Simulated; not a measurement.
**How the smearing shapes the phonons of NbRh (P4/mmm)**

Aim: see how the phonons of NbRh (P4/mmm) along the first symmetry line respond to the electronic smearing. The first relaxation steps of the session are not shown, so no cell shown is the starting entry, unless a step says so.

Main program and level: unnamed code; DFT PBEsol, scalar-relativistic, plane waves, PAW.

## (1) The cell after earlier relaxation steps

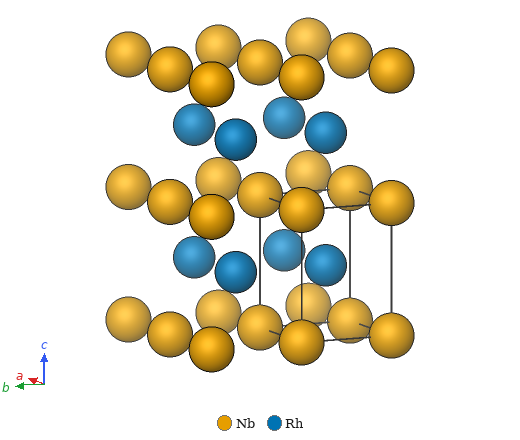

The cell as given, from a free direction (niobium orange, rhodium blue). 2×2×2 cells are drawn. Some periodic images of atoms are drawn too.

## (2) Tight relaxation

Residual forces and stress shift phonon frequencies, so the cell is relaxed again, with tight thresholds and the mesh and smearing of this input. Earlier relaxation steps are not shown.

The input, input.yaml:

```yaml
crystal:
  lattice:
    - [2.8267411574, 0.0, 0.0]
    - [0.0, 2.8267411574, 0.0]
    - [0.0, 0.0, 3.8340373112]
  atoms:
    - { symbol: Nb, position: [0.0, 0.0, 0.0] }
    - { symbol: Rh, position: [0.5, 0.5, 0.5] }
kpoints:
  mp_grid: { grid: [10, 10, 8] }
hamiltonian:
  xc: pbesol
scf:
  occupations: { method: methfessel_paxton, width: 0.2 }
output:
  forces: true
  stress: true
  eigenvalues: true
relax:
  adjacent_minimum: "off"
  f_tol: 0.001
  max_steps: 60
  cell: { stress_tol: 0.01 }
```

Run with:

```
> dft run input.yaml --threads 4 --pin off --max-ram 8192MiB --backend cpu --events-out ev --progress --plain --runs-dir out
```

Numbers of over 12 decimals in the logs are rounded to 6 here.

Output:

```text
[the first part of the log is left out]
  E_xc         = -396.349035
  E_vxc        = -492.124843  (∫ρ·V_xc dr)
  E_paw        = -6541.461755  (= ΣΔE_a)
  E_vpaw       = -380.510589  (= ΣTr[D̂ρ^β])
  E_aug_tail   = 0.000832  (compensation charges beyond the density's cutoff)
  E_ewald      = -3801.962344
  E_core_change = 0.464909  (= ΣΔE_core)
  E_smearing   = -0.001621  (= −TS)
  E_closure    = 0.000000  (closes the sum)
  Σ components = -10835.057362   (vs F -10835.057362, Δ=0.00e0)
--- Forces (eV/Å), atoms counted from 1 ---
  atom   1  Nb    -0.00000000    -0.00000000     0.00000000
  atom   2  Rh     0.00000000     0.00000000     0.00000000
  max |Σ_I F_I| component: 2.45e-29 eV/Å
--- Stress (GPa, compression-positive) ---
       -0.005991       0.000000       0.000000
        0.000000      -0.005991       0.000000
        0.000000       0.000000      -0.004688
  P = ⅓ Tr σ = -0.0056 GPa (-0.056 kbar)
--- Band table (eV; the first three rows and the last of 105) ---
  k-point 0: bands = ["-57.7717", "-34.1248", "-25.7712", "-25.5425", "-25.5425", "-10.2277", "-9.6798", "-9.6798", "13.4815", "15.0719", "15.5814", "18.3763", "18.3763", "19.5976", "20.0037", "21.7688", "24.8358", "24.8358", "24.9483"]
  k-point 1: bands = ["-57.7716", "-34.1256", "-25.7692", "-25.5423", "-25.5423", "-10.2425", "-9.6809", "-9.6809", "13.7104", "15.2065", "15.6723", "18.4611", "18.4611", "19.4136", "20.0260", "21.5122", "24.3861", "24.4703", "24.4703"]
  k-point 2: bands = ["-57.7715", "-34.1274", "-25.7644", "-25.5418", "-25.5418", "-10.2781", "-9.6836", "-9.6836", "14.3521", "15.5654", "15.9285", "18.6919", "18.6919", "18.9431", "20.0814", "20.7585", "23.2135", "23.6731", "23.6731"]
  k-point 104: bands = ["-57.7314", "-33.8815", "-25.7556", "-25.7556", "-25.7229", "-10.5872", "-10.5872", "-10.0724", "16.4738", "17.0182", "17.4289", "17.4289", "18.6842", "18.6842", "19.2856", "21.2459", "23.3350", "26.7921", "29.3405"]
--- Relaxed structure (3 steps of the walk, 3 accepted, 1 SCFs on fresh bases) ---
  F+E_penalty+E_count = -10835.05736239 eV   max|allowed force component| = 1.302e-29 eV/Å   (the final SCF, on the basis selected at the relaxed cell)
  cell:  # Å, volume = 30.6349 Å³
    - [2.827580, 0, 0.0]
    - [0, 2.827580, 0.0]
    - [0.0, 0.0, 3.831654]
  atoms:
    - { symbol: Nb, position: [0.0, 0, 0.0] }
    - { symbol: Rh, position: [0.5, 0.5, 0.5] }
```

Elapsed: 3.8 s, on 4 threads of Arm Neoverse V1, shared host; peak memory 0.37 GiB; 13 s of CPU time.

Little changed from the start: no atom moved by 0.005 Å and no cell edge by 0.1 %.

Numbers from this step:

* pressure: -0.005556 GPa
* volume per atom: 15.32 Å³
* metallic on mesh: yes
* gap on the k-mesh: 0 eV

The largest force is now zero by symmetry and the largest stress component 0.0060 GPa, small enough for phonons.

## (3) Wavevectors along a line: Fermi–Dirac smearing of 0.1 eV

Each wavevector is solved by itself, so no interpolation smooths a dip of the branch.

The input, input.yaml:

```yaml
crystal:
  lattice:
    - [2.827579913, 0.0, 0.0]
    - [0.0, 2.827579913, 0.0]
    - [0.0, 0.0, 3.8316544016]
  atoms:
    - { symbol: Nb, position: [0.0, 0.0, 0.0] }
    - { symbol: Rh, position: [0.5, 0.5, 0.5] }
kpoints:
  mp_grid: { grid: [20, 20, 12] }
hamiltonian:
  xc: pbesol
scf:
  occupations: { method: fermi_dirac, width: 0.1 }
output:
  eigenvalues: true
phonons:
  method: dfpt
  qpoints: [[0, 0, 0], [0.0, 0.25, 0.0], [0.0, 0.5, 0.0]]
```

Output:

```text
[...]
Crystal: 2 atoms, lattice volume = 30.635 Å³
Basis set: ecut = 420 eV, 617 PW (Γ), exchange–correlation on 40×40×54 points (8 copies of the dense FFT grid, shifted against one another)
Bands: 19, of which v1, the nominal top of the filled ones, is band 15 counted from 1 (14 counted from 0)
Symmetry: 16 space group operations
k-points: 462 of 4800
[...]
SCF iter   1: F=—  HF=-10835.079103 eV  |F-HF|=—  |Δ(HF+E_count)|=         —  Δρ=5.67e-3  dr2=7.56e-3  ethr=1.77e-3  ⟨swp⟩=4.4  Hψ=35252  notcnv=0
[...]
SCF iter   8: F=-10835.078663 eV  HF=-10835.078663 eV  |F-HF|=3.64e-12  |Δ(HF+E_count)|=  1.46e-11  Δρ=1.58e-7  dr2=5.93e-12  ethr=1.00e-12  ⟨swp⟩=5.0  Hψ=38608  notcnv=0
SCF 1 converged in 8 iterations: F = -10835.078663 eV  dr2 = 5.93e-12
[...]
NSCF: frozen V_eff on 462 k-points
[...]
DFPT response loops at q = (0, 0, 0) (fractional): preconditioner auto → Kerker (q_TF=auto, 2.719 Å⁻¹) (partly filled bands, converged f_vac=0.000); β = 1.00, the filter's whole step (`scf.mixing.beta` (0.50) is not read by the response loops under this deck's `scf.mixing.preconditioner`; to damp them name `kerker` or `kerker_dos`, under which they read `scf.mixing.beta`, and type it under 1.00, their step now; both keys bind the ground state too); Broyden in place of MSR1
[...]
SCF converged after 8 iterations
Free energy (F): -10835.078663 eV
[...]
Internal energy: -10835.023917 eV  (E = F + TS)
E sigma→0 (E₀):  -10835.051290 eV
Entropy (-TS):   -0.054746 eV (-27.373 meV/atom)
Fermi energy:    20.624979 eV
[...]
--- Band table (eV; the first three rows and the last of 462) ---
  k-point 0: bands = [... 11 lower, 18.3710, 18.3710, 19.6019, 19.9927, 21.7668, 24.8355, 24.8355, 24.9478]
  k-point 1: bands = [... 11 lower, 18.4091, 18.4091, 19.5184, 20.0028, 21.6528, 24.6647, 24.6647, 24.6832]
  k-point 2: bands = [... 11 lower, 18.5191, 18.5191, 19.2853, 20.0308, 21.3119, 24.0186, 24.2269, 24.2269]
  k-point 461: bands = [... 11 lower, 17.4236, 18.6843, 18.6843, 19.2812, 21.2336, 23.3332, 26.8037, 29.3372]
--- Phonons (Γ-DFPT): 4 representative perturbations + reference (Σ response iterations 12) ---
  ASR residual: 9.587e-4 → 0.000e0 eV/Å²; symmetrization residual: 9.502e-6 eV/Å²
  ASR residual per site (eV/Å²): 5.35e-4 9.59e-4
  Γ frequencies (cm⁻¹): 0.00 0.00 0.00 155.61 155.61 220.59
  non-analytic LO–TO correction: not included (Born effective charges unavailable; polar crystals: no LO–TO splitting at Γ)
--- Phonons (arbitrary-q DFPT): 3 explicit q-points ---
  q = [0, 0, 0] (of the zone-centre solve; hermiticity 2.17e-6, symmetrization 2.33e-13): -0.00 0.00 0.00 155.61 155.61 220.59
  q = [0, 0.25, 0] (6 solved perturbations on 1540 of 4800 k-point pairs; hermiticity 3.82e-6, symmetrization 1.34e-14): 53.96 89.85 140.30 149.15 171.40 198.53
[...]
sum rule: each row above includes the acoustic sum rule's correction from the zone centre's row sums; it moved no ω² by more than (1.59 cm⁻¹)²
```

Elapsed: 3.8 min, on 4 threads; peak memory 2.4 GiB.

Reading the cycles: dr2 is the Hartree energy of the density residual (eV), the measure of convergence; HF is the Harris–Foulkes estimate of the energy, which meets the free energy F at convergence.

Each wavevector solved by linear response. Frequency against |q| along the line:

```csv
|q| along the line (Å⁻¹),mode 1 (cm⁻¹),mode 2 (cm⁻¹),mode 3 (cm⁻¹),mode 4 (cm⁻¹),mode 5 (cm⁻¹),mode 6 (cm⁻¹)
0.000,0,0,0,156,156,221
0.555,54.0,89.8,140,149,171,199
1.111,95.5,132,152,158,199,259
```

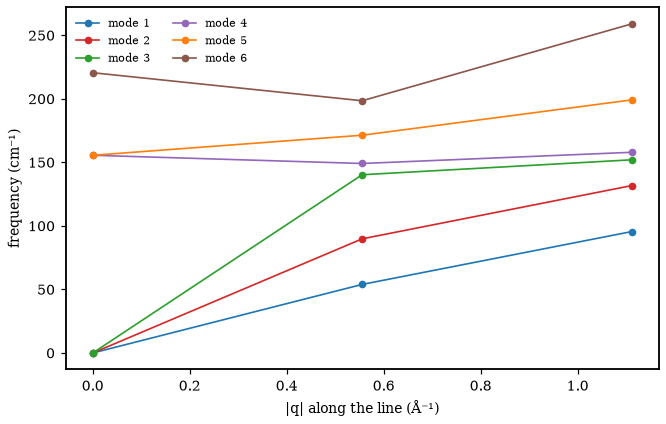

Frequency, plotted against |q| along the line.

## (4) Phonons along a line: Fermi–Dirac smearing of 0.25 eV

Each wavevector is solved by itself, so no interpolation smooths a dip of the branch.

Edit input.yaml of step 3 so:

```diff
@@ -13,3 +13,3 @@
 scf:
-  occupations: { method: fermi_dirac, width: 0.1 }
+  occupations: { method: fermi_dirac, width: 0.25 }
 output:
```

Wider smearing eases the sum over k-points of a metal but moves the result away from its zero-temperature value.

Output:

```text
band count auto-derived: 21 (N_el = 30.0; filled up to band 15; 19 by the electrons, moments and atoms)
[...]
Crystal: 2 atoms, lattice volume = 30.635 Å³
Basis set: ecut = 420 eV, 617 PW (Γ), exchange–correlation on 40×40×54 points (8 copies of the dense FFT grid, shifted against one another)
Bands: 21, of which v1, the nominal top of the filled ones, is band 15 counted from 1 (14 counted from 0)
Symmetry: 16 space group operations
k-points: 462 of 4800
[...]
SCF iter   1: F=—  HF=-10835.225179 eV  |F-HF|=—  |Δ(HF+E_count)|=         —  Δρ=5.38e-3  dr2=4.50e-3  ethr=1.77e-3  ⟨swp⟩=4.6  Hψ=38025  notcnv=0
[...]
SCF iter   8: F=-10835.225210 eV  HF=-10835.225210 eV  |F-HF|=0.00e0  |Δ(HF+E_count)|=  9.09e-12  Δρ=1.08e-7  dr2=2.95e-12  ethr=1.00e-12  ⟨swp⟩=5.0  Hψ=36603  notcnv=0
SCF 1 converged in 8 iterations: F = -10835.225210 eV  dr2 = 2.95e-12
[...]
WARN: eigensolver did not converge in 39 slots of this pass, the one above among them; of largest residual over every band (k=11): 1 band(s) unlocked (lowest unlocked band 20, counted from 0; max residual 4.05e-4 eV among the unlocked bands, 4.05e-4 eV over every band); of lowest unlocked band (k=4): band 20
[...]
SCF converged after 8 iterations
Free energy (F): -10835.225210 eV
[...]
Internal energy: -10834.870763 eV  (E = F + TS)
E sigma→0 (E₀):  -10835.047987 eV
Entropy (-TS):   -0.354447 eV (-177.223 meV/atom)
Fermi energy:    20.662541 eV
[...]
--- Band table (eV; the first three rows and the last of 462) ---
  k-point 0: bands = [... 11 lower, 18.3713, 18.3713, 19.6081, 19.9856, 21.7745, 24.8479, 24.8479, 24.9498, ... 2 higher]
  k-point 1: bands = [... 11 lower, 18.4094, 18.4094, 19.5247, 19.9957, 21.6603, 24.6768, 24.6768, 24.6856, ... 2 higher]
  k-point 2: bands = [... 11 lower, 18.5192, 18.5192, 19.2918, 20.0235, 21.3185, 24.0221, 24.2386, 24.2386, ... 2 higher]
  k-point 461: bands = [... 11 lower, 17.4222, 18.6909, 18.6909, 19.2816, 21.2274, 23.3459, 26.8200, 29.3351, ... 2 higher]
[...]
ASR residual: 2.430e-3 → 0.000e0 eV/Å²; symmetrization residual: 9.777e-6 eV/Å²
  ASR residual per site (eV/Å²): 2.43e-3 1.29e-3
  Γ frequencies (cm⁻¹): 0.00 0.00 0.00 155.16 155.16 214.02
[...]
--- Phonons (arbitrary-q DFPT): 3 explicit q-points ---
[...]
```

Wall time 4.2 min (4 threads); peak memory 2.6 GiB; 16 min of CPU time.

Each wavevector solved by linear response. The frequency by |q| along the line:

```csv
|q| along the line (Å⁻¹),mode 1 (cm⁻¹),mode 2 (cm⁻¹),mode 3 (cm⁻¹),mode 4 (cm⁻¹),mode 5 (cm⁻¹),mode 6 (cm⁻¹)
0.000,0,0,0,155,155,214
0.555,53.4,89.8,148,149,174,197
1.111,91.8,127,151,158,198,254
```

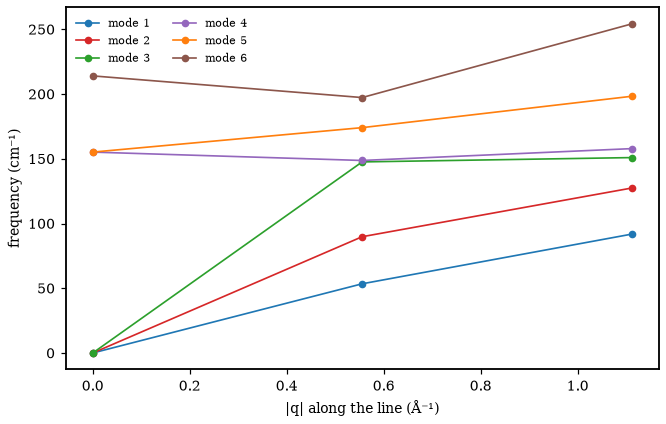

Frequency against |q| along the line.

Against step 3 (now smearing width 0.25 eV), the free energy moves by -73.3 meV an atom.

## (5) Wavevectors along a line: Fermi–Dirac smearing of 0.04 eV

The smearing blurs the Fermi surface that screens the phonons; a Fermi–Dirac width is an electronic temperature.

Edit input.yaml of step 4 so:

```diff
@@ -13,3 +13,3 @@
 scf:
-  occupations: { method: fermi_dirac, width: 0.25 }
+  occupations: { method: fermi_dirac, width: 0.04 }
 output:
```

Narrower smearing comes nearer the zero-temperature value but asks more of the mesh.

Output:

```text
[...]
Crystal: 2 atoms, lattice volume = 30.635 Å³
Basis set: ecut = 420 eV, 617 PW (Γ), exchange–correlation on 40×40×54 points (8 copies of the dense FFT grid, shifted against one another)
Bands: 19, of which v1, the nominal top of the filled ones, is band 15 counted from 1 (14 counted from 0)
Symmetry: 16 space group operations
k-points: 462 of 4800
[...]
SCF iter   1: F=—  HF=-10835.056442 eV  |F-HF|=—  |Δ(HF+E_count)|=         —  Δρ=5.80e-3  dr2=8.36e-3  ethr=1.77e-3  ⟨swp⟩=4.8  Hψ=36006  notcnv=0
[...]
SCF iter   8: F=-10835.055803 eV  HF=-10835.055803 eV  |F-HF|=3.64e-12  |Δ(HF+E_count)|=  2.18e-11  Δρ=1.43e-7  dr2=4.33e-12  ethr=1.00e-12  ⟨swp⟩=5.2  Hψ=35975  notcnv=0
SCF 1 converged in 8 iterations: F = -10835.055803 eV  dr2 = 4.33e-12
[...]
SCF converged after 8 iterations
Free energy (F): -10835.055803 eV
[...]
Internal energy: -10835.047166 eV  (E = F + TS)
E sigma→0 (E₀):  -10835.051485 eV
Entropy (-TS):   -0.008636 eV (-4.318 meV/atom)
Fermi energy:    20.621729 eV
[...]
--- Band table (eV; the first three rows and the last of 462) ---
  k-point 0: bands = [... 11 lower, 18.3716, 18.3716, 19.6015, 19.9942, 21.7652, 24.8323, 24.8323, 24.9475]
  k-point 1: bands = [... 11 lower, 18.4097, 18.4097, 19.5180, 20.0044, 21.6513, 24.6615, 24.6615, 24.6827]
  k-point 2: bands = [... 11 lower, 18.5198, 18.5198, 19.2848, 20.0324, 21.3107, 24.0175, 24.2238, 24.2238]
  k-point 461: bands = [... 11 lower, 17.4249, 18.6824, 18.6824, 19.2828, 21.2364, 23.3285, 26.8006, 29.3382]
[...]
ASR residual: 1.853e-4 → 0.000e0 eV/Å²; symmetrization residual: 9.716e-6 eV/Å²
  ASR residual per site (eV/Å²): 1.64e-4 1.85e-4
  Γ frequencies (cm⁻¹): 0.00 0.00 0.00 153.55 153.55 221.92
[...]
--- Phonons (arbitrary-q DFPT): 3 explicit q-points ---
[...]
```

It took 3.7 min on 4 threads; peak memory 2.4 GiB; 14 min of CPU time.

Each wavevector solved by linear response. Table of frequency by |q| along the line:

```csv
|q| along the line (Å⁻¹),mode 1 (cm⁻¹),mode 2 (cm⁻¹),mode 3 (cm⁻¹),mode 4 (cm⁻¹),mode 5 (cm⁻¹),mode 6 (cm⁻¹)
0.000,0,0,0,154,154,222
0.555,53.2,89.3,139,148,171,198
1.111,92.8,133,152,157,201,261
```

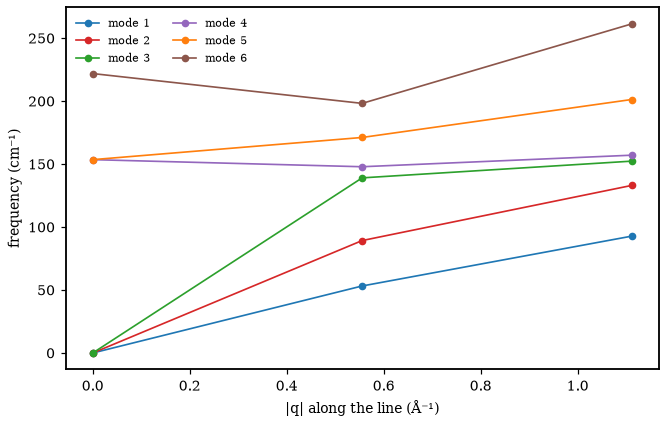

Frequency, plotted against |q| along the line.

Against step 3 (now smearing width 0.04 eV), the free energy moves by +11.4 meV an atom.

## (6) Wavevectors along a line: Methfessel–Paxton smearing of 0.2 eV

Each wavevector is solved by itself, so no interpolation smooths a dip of the branch.

Edit input.yaml of step 5 so:

```diff
@@ -13,3 +13,3 @@
 scf:
-  occupations: { method: fermi_dirac, width: 0.04 }
+  occupations: { method: methfessel_paxton, width: 0.2 }
 output:
```

Output:

```text
[...]
Crystal: 2 atoms, lattice volume = 30.635 Å³
Basis set: ecut = 420 eV, 617 PW (Γ), exchange–correlation on 40×40×54 points (8 copies of the dense FFT grid, shifted against one another)
Bands: 19, of which v1, the nominal top of the filled ones, is band 15 counted from 1 (14 counted from 0)
Symmetry: 16 space group operations
k-points: 462 of 4800
[...]
SCF iter   1: F=—  HF=-10835.051999 eV  |F-HF|=—  |Δ(HF+E_count)|=         —  Δρ=5.84e-3  dr2=8.56e-3  ethr=1.77e-3  ⟨swp⟩=4.3  Hψ=34564  notcnv=0
[...]
SCF iter   8: F=-10835.051343 eV  HF=-10835.051343 eV  |F-HF|=5.46e-12  |Δ(HF+E_count)|=  2.18e-11  S|Δr|=    0.00e0  Δρ=1.64e-7  dr2=6.72e-12  ethr=1.00e-12  ⟨swp⟩=5.2  Hψ=38952  notcnv=0
SCF 1 converged in 8 iterations: F = -10835.051343 eV  dr2 = 6.72e-12
[...]
SCF converged after 8 iterations
Stability not checked: this state was not tested for a lower state beside it, because cold or Methfessel-Paxton smearing, or corrected tetrahedra, fill the levels in a way that the test cannot read (fill_not_monotonic; see scf.lower_state_search)
Free energy (F): -10835.051343 eV
[...]
Internal energy: -10835.051745 eV  (E = F + TS)
E sigma→0 (E₀):  -10835.051443 eV
Entropy (-TS):   0.000403 eV (0.201 meV/atom)
Fermi energy:    20.621832 eV
Step filling:    the computed levels leave a gap of 0.0014 eV = 0.0 smearing widths at the electron count; against every level under it full and every level over it empty, smearing changes F+E_penalty+E_count by +0.166 meV and its σ→0 estimate by +0.065 meV
[...]
--- Band table (eV; the first three rows and the last of 462) ---
  k-point 0: bands = [... 11 lower, 18.3716, 18.3716, 19.6011, 19.9946, 21.7651, 24.8324, 24.8324, 24.9474]
  k-point 1: bands = [... 11 lower, 18.4097, 18.4097, 19.5175, 20.0047, 21.6512, 24.6616, 24.6616, 24.6827]
  k-point 2: bands = [... 11 lower, 18.5198, 18.5198, 19.2843, 20.0328, 21.3105, 24.0176, 24.2239, 24.2239]
  k-point 461: bands = [... 11 lower, 17.4248, 18.6825, 18.6825, 19.2824, 21.2365, 23.3291, 26.8000, 29.3382]
[...]
ASR residual: 1.012e-4 → 0.000e0 eV/Å²; symmetrization residual: 9.887e-6 eV/Å²
  ASR residual per site (eV/Å²): 4.01e-5 1.01e-4
  Γ frequencies (cm⁻¹): 0.00 0.00 0.00 154.31 154.31 222.13
[...]
--- Phonons (arbitrary-q DFPT): 3 explicit q-points ---
[...]
```

Run time: 3.8 min. Hardware: 4 threads; peak memory 2.4 GiB.

Each wavevector solved by linear response. Frequency against |q| along the line:

```csv
|q| along the line (Å⁻¹),mode 1 (cm⁻¹),mode 2 (cm⁻¹),mode 3 (cm⁻¹),mode 4 (cm⁻¹),mode 5 (cm⁻¹),mode 6 (cm⁻¹)
0.000,0,0,0,154,154,222
0.555,53.4,89.4,137,148,170,198
1.111,95.1,133,153,157,201,261
```

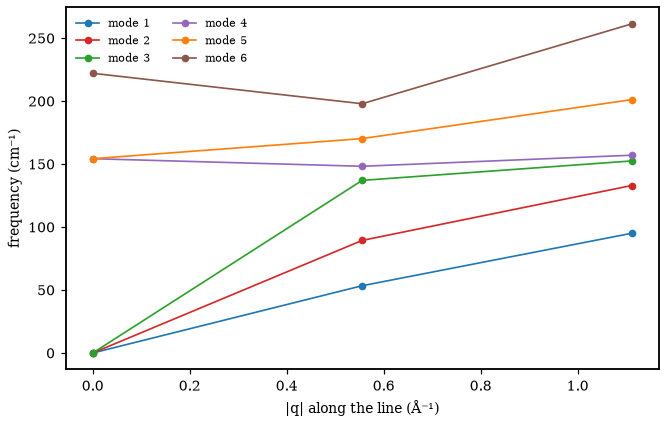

Frequency, plotted against |q| along the line.

Against step 3 (now occupations Methfessel-Paxton and smearing width 0.2 eV), the free energy moves by +13.7 meV an atom.

## (7) Smearing and the soft branch

Table of lowest frequency by |q| along the line:

```csv
|q| along the line (Å⁻¹),"fermi dirac 0.1 eV, k 20x20x12 (cm⁻¹)","fermi dirac 0.25 eV, k 20x20x12 (cm⁻¹)","fermi dirac 0.04 eV, k 20x20x12 (cm⁻¹)","methfessel paxton 0.2 eV, k 20x20x12 (cm⁻¹)"
0.000,0,0,0,0
0.555,54.0,53.4,53.2,53.4
1.111,95.5,91.8,92.8,95.1
```

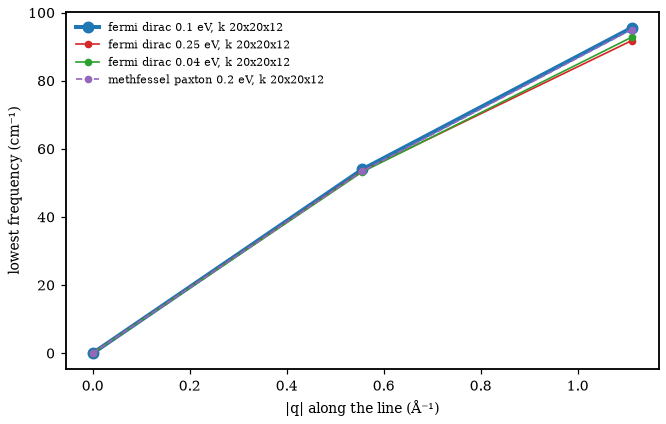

Lowest frequency against |q| along the line.

## (8) Summary of results

```yaml
phonon_run_of_the_rows_without_a_label_of_their_own: PBEsol, k 20×20×12
lowest_branch_at_the_last_solved_point_fermi_dirac_0p1_ev: 95.5 cm⁻¹ at |q| = 1.11 Å⁻¹
lowest_branch_at_the_last_solved_point_fermi_dirac_0p25_ev: 91.8 cm⁻¹ at |q| = 1.11 Å⁻¹
lowest_branch_at_the_last_solved_point_fermi_dirac_0p04_ev: 92.8 cm⁻¹ at |q| = 1.11 Å⁻¹
lowest_branch_at_the_last_solved_point_methfessel_paxton_0p2_ev: 95.1 cm⁻¹ at |q| = 1.11 Å⁻¹
```

In words: No branch softens by more than 4 % of the top frequency as the smearing narrows, so no anomaly that hangs on the smearing shows at these points. The line holds 3 wavevectors, so a narrow dip between them would be missed. Between Fermi–Dirac 0.25 eV and Fermi–Dirac 0.04 eV the largest change, with modes counted by rank of frequency, is in mode 3 at |q| = 0.555 Å⁻¹, from 148 to 139 cm⁻¹. Where branches cross, a count by rank can hide a softening. At the narrowest width the k mesh may not resolve the Fermi surface, so part of the change can be mesh noise.

[Logs are printed without paths, hosts, clocks, repeated set-up lines and the standing remarks that a program may print on its own settings, such as how far it seeks lower states.]

[Hosts, paths, dates, database ids (printed as entryN), source tags and the programs' standing remarks are cut or masked in the printed files.]
